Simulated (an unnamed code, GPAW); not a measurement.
# MgSe (model structure): what the settings do to the optical spectrum, part 2 of 2

Aim: to see which settings the spectrum of MgSe (model structure) depends on. The cell was made here by substitution or stacking, whether or not such a phase is known. The cell is first relaxed with the unnamed code.

GPAW 26.7.0; DFT, PBE, plane-wave PAW (GPAW data sets), scalar-relativistic, RPA, optical limit.

So far. Step 3 (Ground state): There is a gap, 3.36 eV on this mesh (points off the mesh can give less), so no carriers' term is needed. Step 6 (Tetrahedron sum): The static polarisability goes from 1.32 to 1.31 Å and the strongest peak, at 5.59 eV before, now lies at 7.99 eV (another peak of like height takes the lead).

## (8) Another setting tried

In this try the input is made faulty on purpose, to show what that does.

Contents of df.py:

```python
from gpaw.response.df import DielectricFunction

df = DielectricFunction('full.gpw', frequencies={'type': 'nonlinear', 'domega0': 0.03, 'omega2': 8},
                        ecut=80,
                        eta=0.1,
                        nbands=73,
                        txt='df.txt')
for direction in ['z']:
    df.get_dielectric_function(xc='RPA', direction=direction, filename=f'df_{direction}.csv')
```

Launch:

```
$ OMP_NUM_THREADS=1 python df.py
```

Numbers of over 12 decimals in the logs are rounded to 6 here.

What it wrote:

```text
Using integrator: PointIntegrator
NonLinearFrequencyDescriptor(from 0.000 to 96.040 eV, 537 points)
Nonperiodic BCs:  [False False  True]
Using integrator: PointIntegrator
NonLinearFrequencyDescriptor(from 0.000 to 96.040 eV, 537 points)
Nonperiodic BCs:  [False False  True]

Calculating chi0 body with:
    Ground state adapter containing:
    Number of spins: 1
    Number of kpoints: 196
    Number of irreducible kpoints: 36
    Number of completely occupied states: 16
    Number of partially occupied states: 16

    Linear response parametrization:
    q_c: [0.0, 0.0, 0.0]
    Number of frequency points: 537
    Planewave cutoff: 80.0
    Number of bands: 73
    Number of planewaves: 655
    Broadening (eta): 0.1

Integrating chi0 body.

Symmetries of q_c:
    Direct symmetries (Uq -> q): 8
    Indirect symmetries (TUq -> q): 8
In total 16 allowed symmetries.

36 groups of equivalent kpoints. 81.632653% reduction.

Integral kind: spectral function

Calculating chi0 optical extensions with:
    Ground state adapter containing:
    Number of spins: 1
    Number of kpoints: 196
    Number of irreducible kpoints: 36
    Number of completely occupied states: 16
    Number of partially occupied states: 16

    Linear response parametrization:
    Number of frequency points: 537
    Planewave cutoff: 80.0
    Number of bands: 73
    Number of planewaves: 655
    Broadening (eta): 0.1
Integrating chi0 head and wings.

Symmetries of q_c:
    Direct symmetries (Uq -> q): 8
    Indirect symmetries (TUq -> q): 8
In total 16 allowed symmetries.

36 groups of equivalent kpoints. 81.632653% reduction.

Integral kind: spectral function wings
```

The run finished. A setting was moved off its sound value on purpose, so it serves as a test and not as the result.

The fault put into the input: no Coulomb truncation for a sheet.

The base run's input doesn't have this fault.

## (9) Local-field cutoff, 15 eV

The size of the dielectric matrix is changed.

Contents of df.py:

```python
from gpaw.response.df import DielectricFunction

df = DielectricFunction('full.gpw', frequencies={'type': 'nonlinear', 'domega0': 0.03, 'omega2': 8},
                        ecut=15,
                        eta=0.1,
                        nbands=73,
                        truncation='2D',
                        txt='df.txt')
for direction in ['z']:
    df.get_polarizability(xc='RPA', direction=direction, filename=f'df_{direction}.csv')
```

Launch:

```
$ OMP_NUM_THREADS=1 python df.py
```

What it wrote:

```text
Using integrator: PointIntegrator
NonLinearFrequencyDescriptor(from 0.000 to 96.040 eV, 537 points)
Nonperiodic BCs:  [False False  True]
Using integrator: PointIntegrator
NonLinearFrequencyDescriptor(from 0.000 to 96.040 eV, 537 points)
Nonperiodic BCs:  [False False  True]

Calculating chi0 body with:
    Ground state adapter containing:
    Number of spins: 1
    Number of kpoints: 196
    Number of irreducible kpoints: 36
    Number of completely occupied states: 16
    Number of partially occupied states: 16

    Linear response parametrization:
    q_c: [0.0, 0.0, 0.0]
[...]
Calculating chi0 optical extensions with:
    Ground state adapter containing:
    Number of spins: 1
    Number of kpoints: 196
    Number of irreducible kpoints: 36
    Number of completely occupied states: 16
    Number of partially occupied states: 16

    Linear response parametrization:
    Number of frequency points: 537
    Planewave cutoff: 15.0
    Number of bands: 73
    Number of planewaves: 51
    Broadening (eta): 0.1
Integrating chi0 head and wings.

Symmetries of q_c:
    Direct symmetries (Uq -> q): 8
    Indirect symmetries (TUq -> q): 8
In total 16 allowed symmetries.

36 groups of equivalent kpoints. 81.632653% reduction.

Integral kind: spectral function wings
```

The local-field cutoff is low, so local fields may not be converged.

The runs together. The Im polarisability per area by photon energy; read off at these points:

| photon energy (eV) | base run (Å) | local-field cutoff, 15 eV (Å) |
| --- | --- | --- |
| 0.0 | 0 | 0 |
| 1.0 | 4.2e-4 | 4.2e-4 |
| 2.0 | 9.5e-4 | 9.5e-4 |
| 3.0 | 0.00200 | 0.00203 |
| 4.0 | 0.0240 | 0.0262 |
| 5.0 | 0.0482 | 0.0477 |
| 6.0 | 0.0407 | 0.0366 |
| 7.0 | 0.114 | 0.0994 |
| 8.0 | 0.0730 | 0.0687 |
| 9.0 | 0.0938 | 0.0832 |
| 10.0 | 0.162 | 0.147 |
| 11.0 | 0.241 | 0.225 |
| 12.0 | 0.372 | 0.348 |
| 13.0 | 0.484 | 0.482 |
| 13.3 | 0.615 | 0.630 |
| 13.9 | 0.704 | 0.736 |
| 14.0 | 0.664 | 0.692 |

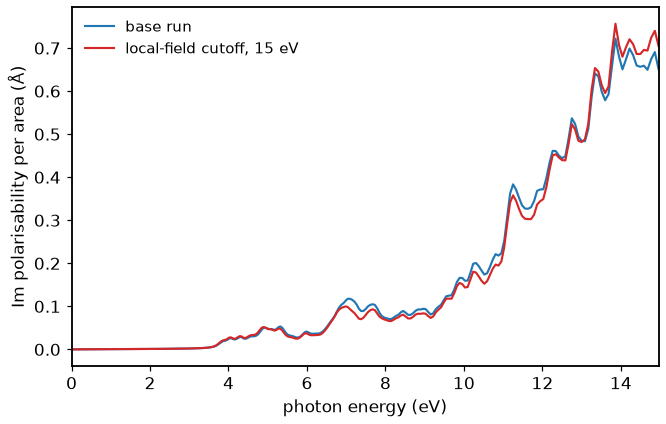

Im polarisability per area against photon energy.

## (10) Results

```yaml
static_polarisability_along_x: 1.32 Å
strongest_absorbance_peak: 5.59 eV
peak_absorbance: 12.4 %
```

In words: The static polarisability changes by under 1 % in “tetrahedron sum”. In the base run the highest peak of the absorbance is 12.4 % of normally incident light, at 5.59 eV (E ∥ x, up to 15 eV). Excitons and phonon-assisted transitions are missing; PBE gaps are as a rule too small, which pulls the onset down and the polarisability up. The sum runs over mesh points, so small or evenly spaced maxima can still be ripples of the mesh. GPAW gives the polarisability directly, with the Coulomb interaction cut off across the sheet. Besides steps told in other documents, this task had 1 step that the program refused or didn't finish; those not told in a step above aren't shown.

[Machine, clock and banner lines and Python warnings are left out of the logs.]

[Logs are printed without paths, hosts, clocks, repeated set-up lines and the standing remarks that a program may print on its own settings, such as how far it seeks lower states.]

[Hosts, paths, dates, database ids (printed as entryN), source tags and the programs' standing remarks are cut or masked in the printed files.]
